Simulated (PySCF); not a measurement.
**C2H4 (ethylene) at 6 levels**

Wanted: a comparison of 6 runs (SVWN5/STO-6G, UPBE0/STO-6G, MP2/STO-6G, BCCD(T)/STO-6G, CCSDT/STO-6G, CCSD(T)/STO-6G) of C2H4 (ethylene). The job is set up through a Python script.

The results are computed with PySCF 2.14.0.

2 further runs of the same task are left out: 2 set aside as unsound or not needed.

**What is known from experiment.**

Ethylene is a planar molecule of D₂h symmetry, its two CH₂ groups joined by a σ and a π bond, and the spin–spin couplings map this framework. They were measured by ¹³C NMR on gaseous, doubly enriched ¹³C₂H₄ at room temperature and extrapolated to zero density. The one-bond couplings are ¹J(C,C) = 67.92 ± 0.02 Hz and ¹J(C,H) = 156.03 ± 0.02 Hz, and ²J(C,H) is −2.55 Hz [1]. Between protons the coupling is 2.53 Hz within a CH₂ group, 11.81 Hz cis and 19.18 Hz trans across the double bond, each ± 0.02 Hz [1]. The absolute shieldings of the isolated molecule, referenced to external liquid TMS, are 64.367 ± 0.003 ppm for ¹³C and 25.462 ± 0.002 ppm for ¹H [1].

The molecular symmetry divides the vibrations into infrared-active and infrared-inactive sets. Gas-phase fundamentals quoted from earlier work include the active modes ν₇ (CH₂ wag) at 949.3, ν₁₂ (CH₂ scissoring) at 1443.5, ν₁₁ (CH stretch) at 2988.7 and ν₉ (CH stretch) at 3105.5 cm⁻¹, and the inactive ν₈ at 943 and ν₃ (scissoring) at 1342 cm⁻¹ [4]. Anharmonicity is decisive for the CH stretches, whose harmonic wavenumbers lie higher by roughly 150 cm⁻¹.

Condensed surroundings move these bands unevenly. For ethylene held in a type I clathrate hydrate at 6 K, tentative assignments put ν₇ at 949.54, a component of ν₁₂ at 1434.79, ν₁₁ at 2974.33 and ν₉ at 3090.16 cm⁻¹ [4]. The wag is thus almost unmoved, while the CH stretches fall by 14–15 cm⁻¹. Bands tentatively given to ν₈ (937.25), ν₄ (1023.79), ν₆ (1222.66) and ν₃ (1338.13 cm⁻¹) also appear there [4], presumably because the water cage lowers the symmetry. Ethylene formed by adding hydrogen atoms to C₂H₂ ice at 10 K shows ν₇ at 956 and ν₁₂ at 1437 cm⁻¹ in reflection–absorption spectra [3]; the wag is here about 7 cm⁻¹ above its gas value.

Ethylene gas flowing in argon over activated carbon gave bands at 950, 1420, 2970 and 3129 cm⁻¹ [5]. The first agrees with ν₇. The others lie 19–24 cm⁻¹ from the nearest infrared-active gas-phase fundamentals listed here, possibly because they mark maxima of rotational envelopes, and are doubtful as band origins.

The π electrons give rise to the first strong absorption in the vacuum ultraviolet. At 1 mbar, ethylene gas shows a doublet with peaks at 172.8 and 174.1 nm [6], or 7.1–7.2 eV. The peaks stand on a continuum, and added argon shifts them to the red [6]. They fall where the π→3s Rydberg transition is known to begin, overlapping the broad π→π* band, so neither is a vertical π→π* energy.

Although it has no dipole moment, the neutral molecule binds a positron: resonant annihilation in low-pressure gas gives a binding energy of 20 ± 10 meV, the wide error bar reflecting additional uncertainties in the measurement [2].

Sources

[1] "Gas-Phase Studies of NMR Shielding and Indirect Spin–Spin Coupling in 13C-Enriched Ethane and Ethylene" (2024, doi:10.3390/molecules29184460)
[2] "Effect of chlorination on positron binding to hydrocarbons: experiment and theory" (2021, arXiv:2104.05338)
[3] "Formation of complex molecules in translucent clouds: Acetaldehyde, vinyl alcohol, ketene, and ethanol via nonenergetic processing of C2H2 ice" (2020, arXiv:2002.06971)
[4] "Infrared spectroscopy of clathrate hydrates for planetary science: the ethylene case" (2021, arXiv:2104.07107)
[5] "Ethylene Elimination Using Activated Carbons Obtained from Baru (Dipteryx alata vog.) Waste and Impregnated with Copper Oxide" (2024, doi:10.3390/molecules29122717)
[6] "Absorption spectroscopy of xenon and ethylene-noble gas mixtures at high pressure: Towards Bose-Einstein condensation of vacuum ultraviolet photons" (2016, arXiv:1608.00502)

The runs below aren't set against these values.

**1. The system as given**

The species is C2H4 (6 atoms), meant as a singlet with charge 0. As SMILES, `C=C`. The C2–H5 distance was set to 1.617 Å, away from the relaxed value. At this shape a bond of the SMILES string is far longer than usual.

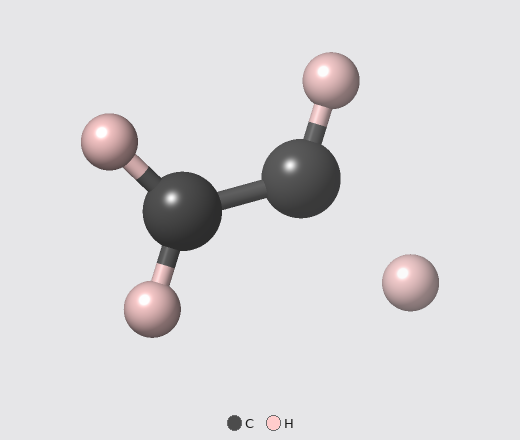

The structure, seen from a chosen angle (carbon dark grey, hydrogen pink).

**2. The energy at SVWN5/STO-6G (run 1)**

Contents of calc.py:

```python
from pyscf import gto, dft

mol = gto.Mole()
mol.atom = '''
C     -0.028933    -1.022949     0.229150
C      0.144597     0.250561     0.513530
H      0.089127    -1.795169     0.971770
H     -0.298293    -1.356009    -0.759860
H     -0.029250     1.409080    -0.600620
H      0.412487     0.583691     1.502890
'''
mol.verbose = 4
mol.max_memory = 1860
mol.basis = 'sto-6g'
mol.build()

mf = dft.RKS(mol)
mf.xc = 'svwn'
mf.conv_tol = 1e-10
mf.grids.level = 5
mf.kernel()
if not mf.converged:
    mf = mf.newton().run(mf.mo_coeff, mf.mo_occ)

e_final = mf.e_tot
print('Final energy', e_final)
```

On the command line:

```bash
$ OMP_NUM_THREADS=1 python calc.py
```

What it wrote:

```text
PySCF version 2.14.0

[... 72 lines left out ...]
converged SCF energy = -77.5210626404568
Final energy -77.52106264045676
```

Wall time 1.8 s (1 thread of Arm Neoverse V2, shared host); peak memory 0.14 GiB.

**3. A single-point energy at UPBE0/STO-6G (run 2)**

Contents of input.xyz:

```xyz
6

C     -0.028933    -1.022949     0.229150
C      0.144597     0.250561     0.513530
H      0.089127    -1.795169     0.971770
H     -0.298293    -1.356009    -0.759860
H     -0.029250     1.409080    -0.600620
H      0.412487     0.583691     1.502890
```

Contents of job.py:

```python
from pyscf import gto, dft

system = gto.M(
    atom='input.xyz',
    basis='sto-6g',
    max_memory=1860,
    verbose=3,
    charge=0,
)

myscf = dft.UKS(system, xc='pbe0')
myscf.conv_tol = 1e-10
myscf.grids.level = 5
myscf.kernel()
if not myscf.converged:
    myscf = myscf.newton().run(myscf.mo_coeff, myscf.mo_occ)
for _ in range(3):
    mo, _, stable, _ = myscf.stability(return_status=True)
    if stable:
        break
    myscf.kernel(myscf.make_rdm1(mo, myscf.mo_occ))

e_tot = myscf.e_tot
print('E(%s) = %.9f' % ('PBE0', e_tot))
```

On the command line:

```bash
$ OMP_NUM_THREADS=1 python job.py
```

What it wrote:

```text
converged SCF energy = -78.1877230865354  <S^2> = 5.7289729e-10  2S+1 = 1
<class 'pyscf.dft.uks.UKS'> wavefunction is stable in the internal stability analysis
E(PBE0) = -78.187723087
```

Wall time 8.4 s (1 thread of Arm Neoverse V2, shared host); peak memory 0.38 GiB.

Run 3 isn't shown in full; the table further down has it.

**4. The energy at BCCD(T)/STO-6G (run 4)**

input.xyz: that of step 3 with these lines changed.

```diff
@@ -1,3 +1,3 @@
 6
-
+C2H4
 C     -0.028933    -1.022949     0.229150
```

Contents of job.py:

```python
from pyscf import gto, cc
from pyscf.cc.bccd import bccd_kernel_

system = gto.Mole()
system.atom = 'input.xyz'
system.verbose = 3
system.max_memory = 1860
system.charge = 0
system.basis = 'sto-6g'
system.spin = 0
system.build()

mf = system.RHF()
mf.conv_tol = 1e-10
mf.kernel()
if not mf.converged:
    mf = mf.newton().run(mf.mo_coeff, mf.mo_occ)

mycc = cc.CCSD(mf, frozen=2).run()
mycc = bccd_kernel_(mycc, diis=True)
e_t = mycc.ccsd_t()
energy = mycc.e_tot + e_t
print(f'total energy: {energy:.8f} hartree')
```

On the command line:

```bash
$ OMP_NUM_THREADS=1 python job.py
```

What it wrote:

```text
converged SCF energy = -77.7077853581203
E(CCSD) = -77.90080603095267  E_corr = -0.1930206728323614
BCCD loop starts.

[... 22 lines left out ...]
CCSD converged
[... 21 lines left out ...]
CCSD converged
[... 19 lines left out ...]
CCSD converged
[... 3 lines left out ...]
******** <class 'pyscf.cc.ccsd.CCSD'> ********
CC2 = 0
CCSD nocc = 6, nmo = 12
frozen orbitals 2
max_cycle = 50
direct = 0
conv_tol = 1e-07
conv_tol_normt = 1e-05
diis_space = 6
diis_start_cycle = 0
diis_start_energy_diff = 1e+09
Init E_corr(CCSD) = -0.193124395234204
cycle = 1  E_corr(CCSD) = -0.193124417879774  dE = -2.26455707e-08  norm(t1,t2) = 1.03329e-05
cycle = 2  E_corr(CCSD) = -0.19312441816392  dE = -2.8414604e-10  norm(t1,t2) = 1.41475e-06
CCSD converged
E(CCSD) = -77.90080680109354  E_corr = -0.1931244181639204
BCC iter:    3  E:     -77.900806801094  dE:   -2.435e-08  |t1|:    6.368e-07
CCSD(T) correction = -0.00129206705448032
total energy: -77.90209887 hartree
```

Wall time 0.88 s (1 thread of Arm Neoverse V2, shared host); peak memory 0.12 GiB.

Run 5 isn't shown in full; the table further down has it.

**5. The energy at CCSD(T)/STO-6G (run 6)**

Contents of calc.py:

```python
from pyscf import gto, cc

mol = gto.Mole()
mol.atom = '''
C     -0.054675    -1.933093     0.433031
C      0.273249     0.473492     0.970431
H      0.168426    -3.392378     1.836379
H     -0.563692    -2.562486    -1.435927
H     -0.055274     2.662775    -1.135007
H      0.779487     1.103016     2.840050
'''
mol.spin = 0
mol.verbose = 3
mol.max_memory = 1860
mol.basis = 'sto-6g'
mol.unit = 'bohr'
mol.build()

mf = mol.RHF()
mf.conv_tol = 1e-10
mf.kernel()
if not mf.converged:
    mf = mf.newton().run(mf.mo_coeff, mf.mo_occ)

mycc = cc.CCSD(mf, frozen=2)
mycc.kernel()
e_t = mycc.ccsd_t()
etot = mycc.e_tot + e_t
print('Final energy', etot)
```

On the command line:

```bash
$ OMP_NUM_THREADS=1 python calc.py
```

What it wrote:

```text
converged SCF energy = -77.7077854705341
E(CCSD) = -77.90080609131317  E_corr = -0.1930206207790844
CCSD(T) correction = -0.00129432849532865
Final energy -77.9021004198085
```

Wall time 0.74 s (1 thread of Arm Neoverse V2, shared host); peak memory 0.12 GiB.

**6. All runs side by side**

```
run           level  follow instability  integration grid  energy (Eh)  dipole moment (D) of the reference  HOMO energy (eV)  LUMO energy (eV)  wall time
  1    SVWN5/STO-6G                   –                 5   -77.521063                                0.12             -4.90              2.22      1.8 s
  2    UPBE0/STO-6G                 yes                 5   -78.187723                                0.15             -6.28              3.54      8.4 s
  3      MP2/STO-6G                   –                 –   -77.850240                                0.16             -9.08              8.60     0.68 s
  4  BCCD(T)/STO-6G                   –                 –   -77.902099                                   –                 –                 –     0.88 s
  5    CCSDT/STO-6G                   –                 –   -77.902364                                0.16             -9.08              8.60     0.92 s
  6  CCSD(T)/STO-6G                   –                 –   -77.902100                                0.16             -9.08              8.60     0.74 s
```

**7. Results**

| quantity | value |
| --- | --- |
| run 6: total energy | -77.90210 Eh |
| run 6: dipole moment (Hartree–Fock density) | 0.16 D |
| run 6: HOMO energy (Hartree–Fock orbitals) | -9.08 eV |
| run 6: LUMO energy (Hartree–Fock orbitals) | 8.60 eV |
| run 6: HOMO–LUMO gap (Hartree–Fock orbitals) | 17.68 eV |
| run 6: correlation energy (2 core orbitals frozen) | -194.3 mEh |
| run 6: (T) correction | -1.29 mEh |
| run 6: T1 diagnostic | 0.003 |

**Reading.** Totals of different functionals can't be ranked against each other. In runs 1, 2, 3, 4, 5, 6 the basis is minimal, so the values are rough. All runs together took 13 s, the longest 8.4 s.
